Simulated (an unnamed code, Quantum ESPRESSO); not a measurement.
**ZrO2 (P4_2/nmc): modes at Γ and the response to a field**

Which modes does ZrO2 (P4_2/nmc) have at the zone centre?

Calculated with Quantum ESPRESSO 7.5; DFT LDA, scalar-relativistic, plane waves, GBRV ultrasoft pseudopotentials.

## (1) Starting point

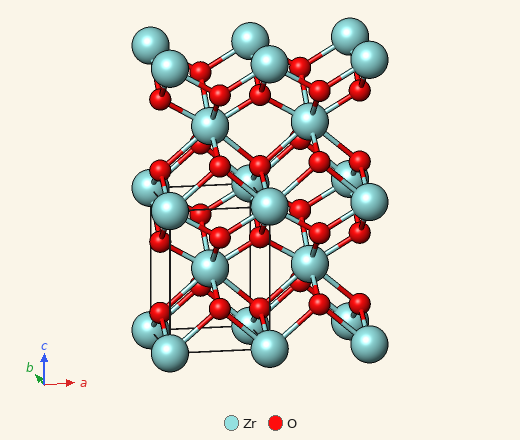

The starting structure, seen slightly off an axis (zirconium light teal, oxygen red). 2×1×2 cells are drawn. Some periodic images of atoms are drawn too.

## (2) A probe with smearing

Before anything dear is run, a loose run with smearing shows whether this is a metal and how far the cell is from rest.

probe.in reads:

```
 &control
    calculation='scf',
    prefix='x',
    outdir='./tmp',
    pseudo_dir='./pseudo',
    tprnfor=.true.,
    tstress=.true.,
    verbosity='high',
 /
 &system
    ibrav=6,
    celldm(1)=6.79564412,
    celldm(3)=1.43961514,
    nat=6,
    ntyp=2,
    ecutwfc=45.0,
    ecutrho=270.0,
    occupations='smearing',
    smearing='gaussian',
    degauss=0.01,
 /
 &electrons
    conv_thr=1.0d-07,
    mixing_beta=0.7,
    electron_maxstep=100,
 /
ATOMIC_SPECIES
 Zr     91.2240  Zr.upf
 O      15.9990  O.upf
ATOMIC_POSITIONS crystal
 Zr     0.000000000   0.000000000   0.000000000
 Zr     0.500000000   0.500000000   0.500000000
 O      0.000000000   0.500000000   0.203000000
 O      0.000000000   0.500000000   0.703000000
 O      0.500000000   0.000000000   0.297000000
 O      0.500000000   0.000000000   0.797000000
K_POINTS automatic
 6 6 4 0 0 0
```

Run with:

```console
> OMP_NUM_THREADS=1 mpirun -n 4 pw.x -nk 4 -in probe.in > probe.out
```

What it wrote:

```text
[banners, grids, parts of the stress and lines that vanish by symmetry left out]
Program PWSCF v.7.5
     bravais-lattice index     =            6
     lattice parameter (alat)  =       6.7956  a.u.
[...]
kinetic-energy cutoff     =      45.0000  Ry
     charge density cutoff     =     270.0000  Ry
     scf convergence threshold =      1.0E-07
[...]
Exchange-correlation= SLA  PZ   NOGX NOGC
                           (   1   1   0   0   0   0   0)
[...]
16 Sym. Ops., with inversion, found ( 8 have fractional translation)
[...]
(     0          1          0      )
                  (     0          0          1      )
[...]
(  0.0000000  1.0000000  0.0000000 )
                  (  0.0000000  0.0000000  1.0000000 )
[...]
(     0         -1          0      )
[...]
number of k points=    30  Gaussian smearing, width (Ry)=  0.0100
[...]
End of self-consistent calculation
[...]
the Fermi energy is    13.5118 ev
!    total energy              =    -328.72171013 Ry
[...]
convergence has been achieved in  11 iterations
[...]
atom    1 type  1   force =     0.00000000    0.00000000   -0.00000000
     atom    2 type  1   force =     0.00000000    0.00000000   -0.00000000
     atom    3 type  2   force =     0.00000000    0.00000000   -0.00276777
     atom    4 type  2   force =     0.00000000    0.00000000   -0.00276777
     atom    5 type  2   force =     0.00000000    0.00000000    0.00276777
     atom    6 type  2   force =     0.00000000    0.00000000    0.00276777
[...]
Total force =     0.005536     Total SCF correction =     0.000025
[...]
total   stress  (Ry/bohr**3)                   (kbar)     P=      -72.77
[...]
XML data file, charge density, pseudopotentials, collected wavefunctions

   JOB DONE.
```

The job ended after 13 s (4 MPI ranks of Arm Neoverse V1, shared host; 52 s of CPU time).

Read from the output:

* volume per atom: 11.16 Å³
* pressure: -7.276 GPa
* gap on the k-mesh: 3.927 eV

A gap of 3.9 eV opens on this mesh, so the crystal is taken as an insulator; the start stands at -7.3 GPa.

## (3) Relaxation

The relaxation runs at a cutoff a fifth above that of the response, since stress converges more slowly with the basis than frequencies do. Forces and stress are brought to rest with tight thresholds.

relax.in reads:

```
 &control
    calculation='vc-relax',
    prefix='x',
    outdir='./tmp',
    pseudo_dir='./pseudo',
    tprnfor=.true.,
    tstress=.true.,
    forc_conv_thr=2.0d-05,
    etot_conv_thr=1.0d-07,
    nstep=40,
 /
 &system
    ibrav=6,
    celldm(1)=6.79564412,
    celldm(3)=1.43961514,
    nat=6,
    ntyp=2,
    ecutwfc=54,
    ecutrho=324.0,
    occupations='fixed',
    nbnd=26,
 /
 &electrons
    conv_thr=1.0d-11,
    mixing_beta=0.7,
    electron_maxstep=100,
 /
 &ions
 /
 &cell
    press_conv_thr=0.2,
 /
ATOMIC_SPECIES
 Zr     91.2240  Zr.upf
 O      15.9990  O.upf
ATOMIC_POSITIONS crystal
 Zr     0.000000000   0.000000000   0.000000000
 Zr     0.500000000   0.500000000   0.500000000
 O      0.000000000   0.500000000   0.203000000
 O      0.000000000   0.500000000   0.703000000
 O      0.500000000   0.000000000   0.297000000
 O      0.500000000   0.000000000   0.797000000
K_POINTS automatic
 6 6 4 0 0 0
```

Run with:

```console
> OMP_NUM_THREADS=1 mpirun -n 4 pw.x -nk 4 -in relax.in > relax.out
```

What it wrote:

```text
[banners, grids, parts of the stress and lines that vanish by symmetry left out]
[banner, memory and clock lines left out]
Program PWSCF v.7.5

[...]
kinetic-energy cutoff     =      54.0000  Ry
     charge density cutoff     =     324.0000  Ry
     scf convergence threshold =      1.0E-11
[...]
energy convergence thresh.=      1.0E-07
     force convergence thresh. =      2.0E-05
     press convergence thresh. =      2.0E-01
     Exchange-correlation= SLA  PZ   NOGX NOGC
                           (   1   1   0   0   0   0   0)
[...]
16 Sym. Ops., with inversion, found ( 8 have fractional translation)
[...]
number of k points=    30
[...]
End of self-consistent calculation
[...]
highest occupied, lowest unoccupied level (ev):    11.0370   14.9647
!    total energy              =    -328.72372659 Ry
[...]
convergence has been achieved in  14 iterations
[...]
atom    1 type  1   force =     0.00000000    0.00000000    0.00000000
     atom    2 type  1   force =     0.00000000    0.00000000    0.00000000
     atom    3 type  2   force =     0.00000000    0.00000000   -0.00277009
     atom    4 type  2   force =     0.00000000    0.00000000   -0.00277009
     atom    5 type  2   force =     0.00000000    0.00000000    0.00277009
     atom    6 type  2   force =     0.00000000    0.00000000    0.00277009
     Total force =     0.005540     Total SCF correction =     0.000001
[...]
total   stress  (Ry/bohr**3)                   (kbar)     P=      -73.77
[...]
number of bfgs steps    =   0
[...]
CELL_PARAMETERS (alat=  6.79564412)
[...]
ATOMIC_POSITIONS (crystal)
Zr               0.0000000000        0.0000000000        0.0000000000
Zr               0.5000000000        0.5000000000        0.5000000000
O                0.0000000000        0.5000000000        0.2027168497
O                0.0000000000        0.5000000000        0.7027168497
[...]
New effective cutoffs (rho, wfc):  332.57   55.43
[...]
End of self-consistent calculation
[...]
highest occupied, lowest unoccupied level (ev):    11.6465   15.6993
!    total energy              =    -328.72677232 Ry
[...]
convergence has been achieved in  11 iterations
[...]
atom    1 type  1   force =     0.00000000    0.00000000    0.00000000
     atom    2 type  1   force =     0.00000000    0.00000000    0.00000000
     atom    3 type  2   force =     0.00000000    0.00000000    0.00459909
     atom    4 type  2   force =     0.00000000    0.00000000    0.00459909
     atom    5 type  2   force =     0.00000000    0.00000000   -0.00459909
     atom    6 type  2   force =     0.00000000    0.00000000   -0.00459909
     Total force =     0.009198     Total SCF correction =     0.000000
[...]
total   stress  (Ry/bohr**3)                   (kbar)     P=       22.88
[...]
number of bfgs steps    =   1
[...]
CELL_PARAMETERS (alat=  6.79564412)
[...]
ATOMIC_POSITIONS (crystal)
[...]
New effective cutoffs (rho, wfc):  330.50   55.09
[...]
End of self-consistent calculation
[...]
highest occupied, lowest unoccupied level (ev):    11.5076   15.5278
!    total energy              =    -328.72710763 Ry
[...]
convergence has been achieved in   8 iterations
[...]
atom    1 type  1   force =     0.00000000    0.00000000   -0.00000000
     atom    2 type  1   force =     0.00000000    0.00000000    0.00000000
[...]
total   stress  (Ry/bohr**3)                   (kbar)     P=       -0.93
[...]
number of bfgs steps    =   5
[...]
highest occupied, lowest unoccupied level (ev):    11.5606   15.5674
!    total energy              =    -328.72728348 Ry
[...]
convergence has been achieved in   9 iterations
[...]
Total force =     0.002272     Total SCF correction =     0.000002
[...]
total   stress  (Ry/bohr**3)                   (kbar)     P=       -0.54
[...]
number of bfgs steps    =   6
[...]
highest occupied, lowest unoccupied level (ev):    11.6054   15.5915
!    total energy              =    -328.72732552 Ry
[...]
convergence has been achieved in  10 iterations
[...]
Total force =     0.000554     Total SCF correction =     0.000000
[...]
total   stress  (Ry/bohr**3)                   (kbar)     P=        0.03
[...]
number of bfgs steps    =   7
[...]
New effective cutoffs (rho, wfc):  331.88   55.34
[...]
highest occupied, lowest unoccupied level (ev):    11.6185   15.5974
!    total energy              =    -328.72733175 Ry
[...]
convergence has been achieved in   9 iterations
[...]
Total force =     0.000029     Total SCF correction =     0.000001
[...]
total   stress  (Ry/bohr**3)                   (kbar)     P=        0.03
[...]
number of bfgs steps    =   8
[...]
CELL_PARAMETERS (alat=  6.79564412)
[...]
ATOMIC_POSITIONS (crystal)
[...]
New effective cutoffs (rho, wfc):  331.88   55.34
[...]
End of self-consistent calculation
[...]
highest occupied, lowest unoccupied level (ev):    11.6189   15.5975
!    total energy              =    -328.72733176 Ry
[...]
convergence has been achieved in   9 iterations
[...]
atom    5 type  2   force =     0.00000000    0.00000000   -0.00000133
     atom    6 type  2   force =     0.00000000    0.00000000   -0.00000133
     Total force =     0.000003     Total SCF correction =     0.000000
[...]
total   stress  (Ry/bohr**3)                   (kbar)     P=        0.00
[...]
bfgs converged in  10 scf cycles and   9 bfgs steps
[...]
End of BFGS Geometry Optimization
     Final enthalpy           =    -328.7273317551 Ry
     File ./tmp/x.bfgs deleted, as requested
[...]
CELL_PARAMETERS (alat=  6.79564412)
[...]
ATOMIC_POSITIONS (crystal)
[...]
O                0.5000000000        0.0000000000        0.2927348145
O                0.5000000000        0.0000000000        0.7927348145
[...]
Final scf calculation at the relaxed structure.
[...]
kinetic-energy cutoff     =      54.0000  Ry
     charge density cutoff     =     324.0000  Ry
     scf convergence threshold =      1.0E-13
[...]
press convergence thresh. =      2.0E-01
     Exchange-correlation= SLA  PZ   NOGX NOGC
                           (   1   1   0   0   0   0   0)
[...]
16 Sym. Ops., with inversion, found ( 8 have fractional translation)
[...]
number of k points=    30
[...]
End of self-consistent calculation
[...]
highest occupied, lowest unoccupied level (ev):    11.6191   15.5976
!    total energy              =    -328.72709997 Ry
[...]
convergence has been achieved in  19 iterations
[...]
atom    1 type  1   force =     0.00000000    0.00000000    0.00000000
     atom    2 type  1   force =     0.00000000    0.00000000    0.00000000
     atom    3 type  2   force =     0.00000000    0.00000000    0.00000208
     atom    4 type  2   force =     0.00000000    0.00000000    0.00000208
     atom    5 type  2   force =     0.00000000    0.00000000   -0.00000208
     atom    6 type  2   force =     0.00000000    0.00000000   -0.00000208
     Total force =     0.000004     Total SCF correction =     0.000000
[...]
total   stress  (Ry/bohr**3)                   (kbar)     P=       -0.24
[...]
XML data file, charge density, pseudopotentials, collected wavefunctions
```

It took 2.4 min on 4 MPI ranks; 9.5 min of CPU time.

Relaxation path:

```
step  energy less that of the first step (eV)  largest force (eV/Å)  pressure (GPa)  volume (Å³)
   1                                   0.0000                0.0712           -7.38        66.95
   2                                  -0.0414                0.1182            2.29        64.46
   3                                  -0.0460                0.0667           -0.14        65.02
   4                                  -0.0464                0.0620           -0.13        65.00
   5                                  -0.0469                0.0549           -0.12        64.97
   6                                  -0.0476                0.0445           -0.09        64.92
   7                                  -0.0484                0.0292           -0.05        64.85
   8                                  -0.0490                0.0071            0.00        64.75
   9                                  -0.0491                0.0004            0.00        64.73
  10                                  -0.0491                0.0000            0.00        64.73
  11                                  -0.0459                0.0001           -0.02        64.73
```

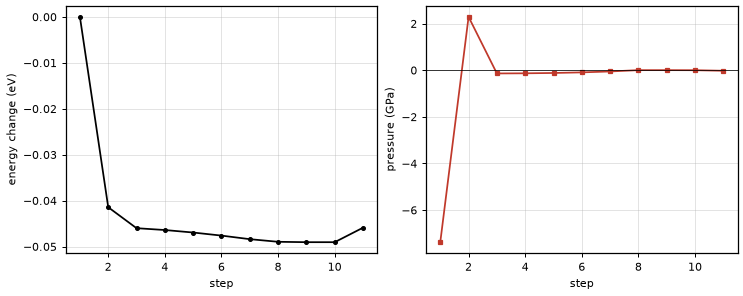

Energy and pressure along the relaxation.

```
conventional cell, symmetrised  before  after  change
                         a (Å)   3.596  3.558  -1.0 %
                         b (Å)   3.596  3.558  -1.0 %
                         c (Å)   5.177  5.112  -1.3 %
              volume (Å³/atom)   11.16  10.79  -3.3 %
```

The atoms that moved most (Å, as changes of fractional coordinates times the final cell):

```
atom     dx     dy      dz  length
  O4  0.000  0.000   0.022   0.022
  O6  0.000  0.000  -0.022   0.022
  O3  0.000  0.000   0.022   0.022
  O5  0.000  0.000  -0.022   0.022
```

Final coordinates:

```
CELL_PARAMETERS angstrom
3.55842 0.00000 0.00000
0.00000 3.55842 0.00000
0.00000 0.00000 5.11166
ATOMIC_POSITIONS crystal
Zr 0.00000 0.00000 0.00000
Zr 0.50000 0.50000 0.50000
O 0.00000 0.50000 0.20727
O 0.00000 0.50000 0.70727
O 0.50000 0.00000 0.29273
O 0.50000 0.00000 0.79273
```

The last row of the table of steps is pw.x's closing run on a basis chosen anew for the final cell, so its energy can jump.

Read from the output:

```yaml
volume_per_atom: 10.79 Å³
pressure: -0.02367 GPa
gap_on_the_k_mesh: 3.979 eV
```

The volume changes by -3.3 % from the cell with which this run began.

## (4) Self-consistent run for the response

The response is built on this ground state, so it is converged far tighter than an energy would need. With a gap, occupations are fixed, which also allows the response to an electric field.

scf.in reads:

```
 &control
    calculation='scf',
    prefix='x',
    outdir='./tmp',
    pseudo_dir='./pseudo',
    tprnfor=.true.,
    tstress=.true.,
 /
 &system
    ibrav=6,
    celldm(1)=6.72443948,
    celldm(3)=1.43649709,
    nat=6,
    ntyp=2,
    ecutwfc=45.0,
    ecutrho=270.0,
    occupations='fixed',
    nbnd=26,
 /
 &electrons
    conv_thr=1.0d-12,
    mixing_beta=0.7,
    electron_maxstep=100,
 /
ATOMIC_SPECIES
 Zr     91.2240  Zr.upf
 O      15.9990  O.upf
ATOMIC_POSITIONS crystal
 Zr     0.000000000   0.000000000   0.000000000
 Zr     0.500000000   0.500000000   0.500000000
 O      0.000000000   0.500000000   0.207265185
 O      0.000000000   0.500000000   0.707265186
 O      0.500000000   0.000000000   0.292734815
 O      0.500000000   0.000000000   0.792734814
K_POINTS automatic
 8 8 4 0 0 0
```

Run with:

```console
> OMP_NUM_THREADS=1 mpirun -n 4 pw.x -nk 4 -in scf.in > scf.out
```

What it wrote:

```text
[banners, grids, parts of the stress and lines that vanish by symmetry left out]
[banner, memory and clock lines left out]
Program PWSCF v.7.5

[...]
kinetic-energy cutoff     =      45.0000  Ry
     charge density cutoff     =     270.0000  Ry
     scf convergence threshold =      1.0E-12
[...]
Exchange-correlation= SLA  PZ   NOGX NOGC
                           (   1   1   0   0   0   0   0)
[...]
16 Sym. Ops., with inversion, found ( 8 have fractional translation)
[...]
number of k points=    45
[...]
End of self-consistent calculation
[...]
highest occupied, lowest unoccupied level (ev):    11.6200   15.5984
!    total energy              =    -328.72503473 Ry
[...]
convergence has been achieved in  18 iterations
[...]
atom    1 type  1   force =     0.00000000    0.00000000    0.00000000
     atom    2 type  1   force =     0.00000000    0.00000000   -0.00000000
     atom    3 type  2   force =     0.00000000    0.00000000    0.00001983
     atom    4 type  2   force =     0.00000000    0.00000000    0.00001983
     atom    5 type  2   force =     0.00000000    0.00000000   -0.00001983
     atom    6 type  2   force =     0.00000000    0.00000000   -0.00001983
     Total force =     0.000040     Total SCF correction =     0.000000
[...]
total   stress  (Ry/bohr**3)                   (kbar)     P=        1.12
[...]
XML data file, charge density, pseudopotentials, collected wavefunctions
```

Run time: 26 s. Hardware: 4 MPI ranks; 1.7 min of CPU time.

Read from the output:

| Item | Value |
| --- | --- |
| pressure | 0.1117 GPa |
| gap on the k-mesh | 3.978 eV |

The cell stands at 0.11 GPa, close enough for phonons.

(Part 1 of 4 ends here.)

[Host names and launcher messages were left out of these logs when they were recorded.]

[Logs are printed without paths, hosts, clocks, repeated set-up lines and the standing remarks that a program may print on its own settings, such as how far it seeks lower states.]

[Hosts, paths, dates, database ids (printed as entryN), source tags and the programs' standing remarks are cut or masked in the printed files.]
